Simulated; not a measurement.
# CH₄I₂OZr: one molecule under many settings

Aim: run CH₄I₂OZr under a spread of inputs, and see what each costs and gives.

Computed with an electronic-structure code, Gaussian basis. Level: the settings change from run to run.

## Step 1: The relaxed structure

The geometry comes from an earlier relaxation with PBE0-D4 in a triple-zeta def2 set; it is a stationary point, not always the lowest conformer. Zr, I take a core potential in def2 sets; no spin-orbit term is included.

SMILES `[CH3][Zr]([OH])([I])[I]`, 9 atoms, charge 0, spin multiplicity 1.

Atoms are counted from 1 here; the program's logs count them from 0.

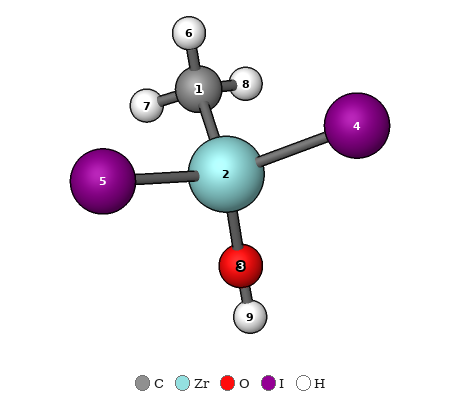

The geometry (carbon grey, zirconium light teal, oxygen red, iodine purple, hydrogen white); atoms are numbered from 1 in the order of the file.

## Step 2: r2SCANh/def2-mTZVPP

Set apart from the defaults: a point charge of -1.00 e beside it, D4 dispersion.

The input, in.yaml:

```yaml
crystal:
  periodic: [false, false, false]
  atoms:
    - {symbol: C, position_ang: [-1.251546, 0.573570, -0.372223]}
    - {symbol: Zr, position_ang: [0.748195, -0.271681, -0.125850]}
    - {symbol: O, position_ang: [0.859756, -0.690075, 1.706973]}
    - {symbol: I, position_ang: [0.851473, -2.490773, -1.696831]}
    - {symbol: I, position_ang: [2.507551, 1.674507, -0.846694]}
    - {symbol: H, position_ang: [-1.414938, 0.852856, -1.419573]}
    - {symbol: H, position_ang: [-1.375121, 1.468549, 0.247882]}
    - {symbol: H, position_ang: [-2.019816, -0.152801, -0.084207]}
    - {symbol: H, position_ang: [1.094445, -0.964141, 2.590514]}
basis:
  gaussian: {orbitals: def2-mTZVPP, point_charges: [{charge: -1.00, position_ang: [7.486, 0.585, 0.415]}]}
hamiltonian: {xc: {name: r2SCANh}, dispersion: d4}
output: {forces: true}
```

Started as:

```console
dft run in.yaml --threads 2 --pin off --events-out ev --progress --plain --max-ram 22528MiB --backend cpu
```

The program printed, shortened:

```text
Functional definition: r2SCANh
  name "r2SCANh"
  cite "Bursch, Neugebauer, Ehlert & Grimme, J. Chem. Phys. 156, 134105 (2022) doi:10.1063/5.0086040"
  cite "Furness, Kaplan, Ning, Perdew & Sun, J. Phys. Chem. Lett. 11, 8208 (2020) doi:10.1021/acs.jpclett.0c02405"
  cite "Furness, Kaplan, Ning, Perdew & Sun, J. Phys. Chem. Lett. 11, 9248 (2020) doi:10.1021/acs.jpclett.0c03077"
  parent r2scan
[...]
1647 factors; integrals over basis functions are off by at most 1.2e-3 eV
[...]
mean field -20638.28324688 eV, -758.4429201922 hartree, gradient 1.2e-5 eV, S^2 0.000000; 0 other end points of the search recorded, 0 dependent functions left out
[...]
reference -20638.28326293 eV, -758.4429207817 hartree; 40, 40 occupied and 128, 128 virtual orbitals, 1647 factors
Total energy: -20638.36127785 eV, -758.4457877774 hartree
Atom 0 at    -1.251546     0.573570    -0.372223 Å, force    -0.225372     0.067975     0.004091 eV/Å
Atom 1 at     0.748195    -0.271681    -0.125850 Å, force     0.452130     0.327996    -0.327129 eV/Å
Atom 2 at     0.859756    -0.690075     1.706973 Å, force    -0.214627    -0.111794     0.540672 eV/Å
Atom 3 at     0.851473    -2.490773    -1.696831 Å, force    -0.041365    -0.288854    -0.202150 eV/Å
Atom 4 at     2.507551     1.674507    -0.846694 Å, force    -0.046796    -0.026395     0.010291 eV/Å
Atom 5 at    -1.414938     0.852856    -1.419573 Å, force    -0.006206     0.007611     0.031457 eV/Å
Atom 6 at    -1.375121     1.468549     0.247882 Å, force    -0.016530    -0.010211    -0.026991 eV/Å
Atom 7 at    -2.019816    -0.152801    -0.084207 Å, force    -0.016490     0.019427    -0.004387 eV/Å
Atom 8 at     1.094445    -0.964141     2.590514 Å, force     0.142940     0.013006    -0.040484 eV/Å
Dipole moment:     0.240955     0.064982     0.589539 e Å
```

Wall time 12 s (2 threads of AMD EPYC 7R13, shared host).

Largest force 0.647 eV/Å, dipole 3.07 D.

## Step 3: wB97M-V/def2-SVPD

This run has charge +1, multiplicity 2, atoms shaken by 0.15 Å, the search for lower states set to off.

The input, in.yaml:

```yaml
crystal:
  periodic: [false, false, false]
  atoms:
    - {symbol: C, position_ang: [-1.121856, 0.716327, -0.032776]}
    - {symbol: Zr, position_ang: [0.779391, -0.170013, -0.263492]}
    - {symbol: O, position_ang: [1.088221, -0.603936, 1.606941]}
    - {symbol: I, position_ang: [0.969703, -2.658953, -1.660581]}
    - {symbol: I, position_ang: [2.253456, 1.711050, -0.970671]}
    - {symbol: H, position_ang: [-1.193105, 0.964718, -1.438005]}
    - {symbol: H, position_ang: [-1.308012, 1.434556, 0.296238]}
    - {symbol: H, position_ang: [-2.362273, -0.146365, -0.250055]}
    - {symbol: H, position_ang: [1.130872, -1.232956, 2.711268]}
basis:
  gaussian: {orbitals: def2-SVPD}
total_charge: 1
magnetization: {spin_polarized: true, initial_magnetization: 1}
hamiltonian: {xc: {name: wB97M-V}}
scf: {lower_state_search: off}
output: {forces: true}
```

Same command.

The program printed:

```text
Functional definition: wB97M-V
  name "wB97M-V"
  cite "Mardirossian & Head-Gordon, J. Chem. Phys. 144, 214110 (2016) doi:10.1063/1.4952647"
  cite "Becke, J. Chem. Phys. 107, 8554 (1997) doi:10.1063/1.475007"
  cite "Vydrov & Van Voorhis, J. Chem. Phys. 133, 244103 (2010) doi:10.1063/1.3521275"
  # Of w^i u^j: cxij and so on, Table III.
  parameter omega = 0.3/bohr
  parameter cx = 0.15
  parameter cx01 = 1.007
  parameter cx10 = 0.259
  parameter css00 = 0.443
  parameter css04 = -1.437
  parameter css10 = -4.535
  parameter css20 = -3.390
  parameter css43 = 4.278
  parameter cos00 = 1.000
  parameter cos10 = 1.358
  parameter cos20 = 2.924
  parameter cos21 = -8.812
  parameter cos60 = -1.390
  parameter cos61 = 9.142
  parameter b = 6.0
  parameter c = 0.01
  gx(w, u) = 1 - cx + cx01*u + cx10*w
  gss(w, u) = css00 + css04*u^4 + css10*w + css20*w^2 + css43*w^4*u^3
  gos(w, u) = cos00 + cos10*w + (cos20 + cos21*u)*w^2 + (cos60 + cos61*u)*w^6
  exchange = spin_sum(e_x_unif_sr(omega)*gx(b97_w, b97_u_x)) + cx*exact_x_sr(omega) + exact_x_lr(omega)
  correlation = spin_sum(e_c_pw_mod_same_spin*gss(b97_w, b97_u_same))
      + integral(e_c_pw_mod_opposite_spin*gos(b97_w_opposite, b97_u_opposite)) + vv10(b, c)
these checks for a lower state are left out or cut short: stability, starts, cluster_reference, orbital_swaps, neighbouring_geometries, increment
1942 factors; integrals over basis functions are off by at most 1.2e-3 eV
607 factors; integrals over basis functions are off by at most 3.4e-5 eV
mean field evaluation 1: about -20596.6058 eV, gradient 6.2e1 eV
mean field evaluation 2: about -20539.3889 eV, gradient 1.2e2 eV
mean field evaluation 4: about -20613.3908 eV, gradient 8.3e0 eV
mean field evaluation 8: about -20613.8083 eV, gradient 5.9e-1 eV
mean field evaluation 16: about -20613.8170 eV, gradient 2.3e-2 eV
mean field -20613.82067509 eV, -757.5439372601 hartree, gradient 2.6e-6 eV, S^2 0.753496; 0 other end points of the search recorded, 0 dependent functions left out
the calculation of the forces begins
reference -20613.82079277 eV, -757.5439415846 hartree; 40, 39 occupied and 139, 140 virtual orbitals, 1942 factors
Total energy: -20613.82079277 eV, -757.5439415846 hartree
Atom 0 at    -1.121856     0.716327    -0.032776 Å, force     1.467204   -22.534814   -14.961911 eV/Å
Atom 1 at     0.779391    -0.170013    -0.263492 Å, force    -1.836813    -1.781923     3.717144 eV/Å
Atom 2 at     1.088221    -0.603936     1.606941 Å, force     0.249228    -3.214659     3.569085 eV/Å
Atom 3 at     0.969703    -2.658953    -1.660581 Å, force     0.064111    -0.694611    -0.486187 eV/Å
Atom 4 at     2.253456     1.711050    -0.970671 Å, force     1.826054     2.125389    -0.943358 eV/Å
Atom 5 at    -1.193105     0.964718    -1.438005 Å, force     0.625498    -0.430925     3.605972 eV/Å
Atom 6 at    -1.308012     1.434556     0.296238 Å, force    -5.990284    20.802408     9.793815 eV/Å
Atom 7 at    -2.362273    -0.146365    -0.250055 Å, force     3.819876     2.404121     1.225552 eV/Å
Atom 8 at     1.130872    -1.232956     2.711268 Å, force    -0.224875     3.325013    -5.520113 eV/Å
Dipole moment:    -0.459703    -0.945666     0.113913 e Å
Checks for a lower state left out: stability, starts, cluster_reference, orbital_swaps, neighbouring_geometries, increment
```

Run time: 50 s. Hardware: 2 threads of AMD EPYC 7R13, shared host; peak memory 1.1 GiB.

Largest force 27.089 eV/Å, ⟨S²⟩ 0.753.

## Step 4: B2GP-PLYP/def2-TZVP

The input, in.yaml:

```yaml
crystal:
  periodic: [false, false, false]
  atoms:
    - {symbol: C, position_ang: [-1.251546, 0.573570, -0.372223]}
    - {symbol: Zr, position_ang: [0.748195, -0.271681, -0.125850]}
    - {symbol: O, position_ang: [0.859756, -0.690075, 1.706973]}
    - {symbol: I, position_ang: [0.851473, -2.490773, -1.696831]}
    - {symbol: I, position_ang: [2.507551, 1.674507, -0.846694]}
    - {symbol: H, position_ang: [-1.414938, 0.852856, -1.419573]}
    - {symbol: H, position_ang: [-1.375121, 1.468549, 0.247882]}
    - {symbol: H, position_ang: [-2.019816, -0.152801, -0.084207]}
    - {symbol: H, position_ang: [1.094445, -0.964141, 2.590514]}
basis:
  gaussian: {orbitals: def2-TZVP}
hamiltonian: {xc: {name: B2GP-PLYP}}
output: {forces: true}
```

The command is unchanged.

The program printed, shortened:

```text
Functional definition: B2GP-PLYP
  name "B2GP-PLYP"
  cite "Karton, Tarnopolsky, Lamère, Schatz & Martin, J. Phys. Chem. A 112, 12868 (2008) doi:10.1021/jp801805p"
  cite "Becke, Phys. Rev. A 38, 3098 (1988) doi:10.1103/PhysRevA.38.3098"
  cite "Lee, Yang & Parr, Phys. Rev. B 37, 785 (1988) doi:10.1103/PhysRevB.37.785"
[...]
1923 factors; integrals over basis functions are off by at most 1.2e-3 eV
[...]
mean field -20602.41843244 eV, -757.1249125712 hartree, gradient 6.8e-6 eV, S^2 0.000000; 0 other end points of the search recorded, 0 dependent functions left out
10 core orbitals not correlated: weight in the atoms' cores, before any rotation towards them, 1.000 or more for the frozen orbitals, at most 0.000 for the correlated occupied ones
reference -20602.41857311 eV, -757.1249177410 hartree; 30, 30 occupied and 186, 186 virtual orbitals, 1923 factors
second order -52.73945845 eV of doubles, -0.00000000 eV of singles
[...]
Total energy: -20621.40477816 eV, -757.8226479070 hartree
Atom 0 at    -1.251546     0.573570    -0.372223 Å, force    -0.256690     0.106667    -0.026952 eV/Å
Atom 1 at     0.748195    -0.271681    -0.125850 Å, force     0.138267    -0.012277    -0.214485 eV/Å
Atom 2 at     0.859756    -0.690075     1.706973 Å, force     0.013283    -0.043306     0.185390 eV/Å
Atom 3 at     0.851473    -2.490773    -1.696831 Å, force    -0.004141    -0.053627    -0.033640 eV/Å
Atom 4 at     2.507551     1.674507    -0.846694 Å, force     0.037531     0.050674    -0.012733 eV/Å
Atom 5 at    -1.414938     0.852856    -1.419573 Å, force     0.008614    -0.021534     0.092493 eV/Å
Atom 6 at    -1.375121     1.468549     0.247882 Å, force     0.002545    -0.073631    -0.054433 eV/Å
Atom 7 at    -2.019816    -0.152801    -0.084207 Å, force     0.058825     0.065855    -0.024918 eV/Å
Atom 8 at     1.094445    -0.964141     2.590514 Å, force     0.001765    -0.018822     0.089277 eV/Å
Dipole moment:    -0.136072    -0.058646     0.552010 e Å
```

Wall time 35 s (2 threads of AMD EPYC 7R13, shared host); peak memory 0.92 GiB.

Largest force 0.279 eV/Å, dipole 2.75 D.

## Step 5: PBEsol/def2-TZVP

Options: a grid of angular degree 23, high accuracy.

Changes to in.yaml since step 4:

```diff
@@ -13,4 +13,5 @@
 basis:
-  gaussian: {orbitals: def2-TZVP}
-hamiltonian: {xc: {name: B2GP-PLYP}}
+  gaussian: {orbitals: def2-TZVP, final_grid: {core_spheres: 8, valence_spheres: 7, degree: 23}}
+hamiltonian: {xc: {name: PBEsol}}
+accuracy: high
 output: {forces: true}
```

The command is unchanged.

The program printed, shortened:

```text
Functional definition: PBEsol
  name "PBEsol"
  cite "Perdew et al., Phys. Rev. Lett. 100, 136406 (2008) doi:10.1103/PhysRevLett.100.136406"
  cite "Perdew, Burke & Ernzerhof, Phys. Rev. Lett. 77, 3865 (1996) doi:10.1103/PhysRevLett.77.3865"
  parent pbesol
[...]
4143 factors; integrals over basis functions are off by at most 4.9e-8 eV
[...]
mean field -20605.69507581 eV, -757.2453269943 hartree, gradient 2.9e-8 eV, S^2 0.000000; 0 other end points of the search recorded, 0 dependent functions left out
[...]
reference -20605.69508154 eV, -757.2453272050 hartree; 40, 40 occupied and 186, 186 virtual orbitals, 4143 factors
Total energy: -20605.69508154 eV, -757.2453272050 hartree
Atom 0 at    -1.251546     0.573570    -0.372223 Å, force     0.284427    -0.124240     0.051078 eV/Å
Atom 1 at     0.748195    -0.271681    -0.125850 Å, force     0.076175     0.020692    -0.254783 eV/Å
Atom 2 at     0.859756    -0.690075     1.706973 Å, force    -0.172534     0.162524    -0.459527 eV/Å
Atom 3 at     0.851473    -2.490773    -1.696831 Å, force    -0.005725     0.069241     0.052993 eV/Å
Atom 4 at     2.507551     1.674507    -0.846694 Å, force    -0.056821    -0.059762     0.026302 eV/Å
Atom 5 at    -1.414938     0.852856    -1.419573 Å, force    -0.027423     0.074074    -0.305114 eV/Å
Atom 6 at    -1.375121     1.468549     0.247882 Å, force    -0.037934     0.261970     0.186309 eV/Å
Atom 7 at    -2.019816    -0.152801    -0.084207 Å, force    -0.226145    -0.213212     0.089805 eV/Å
Atom 8 at     1.094445    -0.964141     2.590514 Å, force     0.165980    -0.191287     0.612936 eV/Å
Dipole moment:    -0.137055    -0.053939     0.530799 e Å
```

Run time: 17 s. Hardware: 2 threads of AMD EPYC 7R13, shared host; peak memory 1.3 GiB.

Largest force 0.663 eV/Å, dipole 2.65 D.

(Continued in part 2 of 2.)
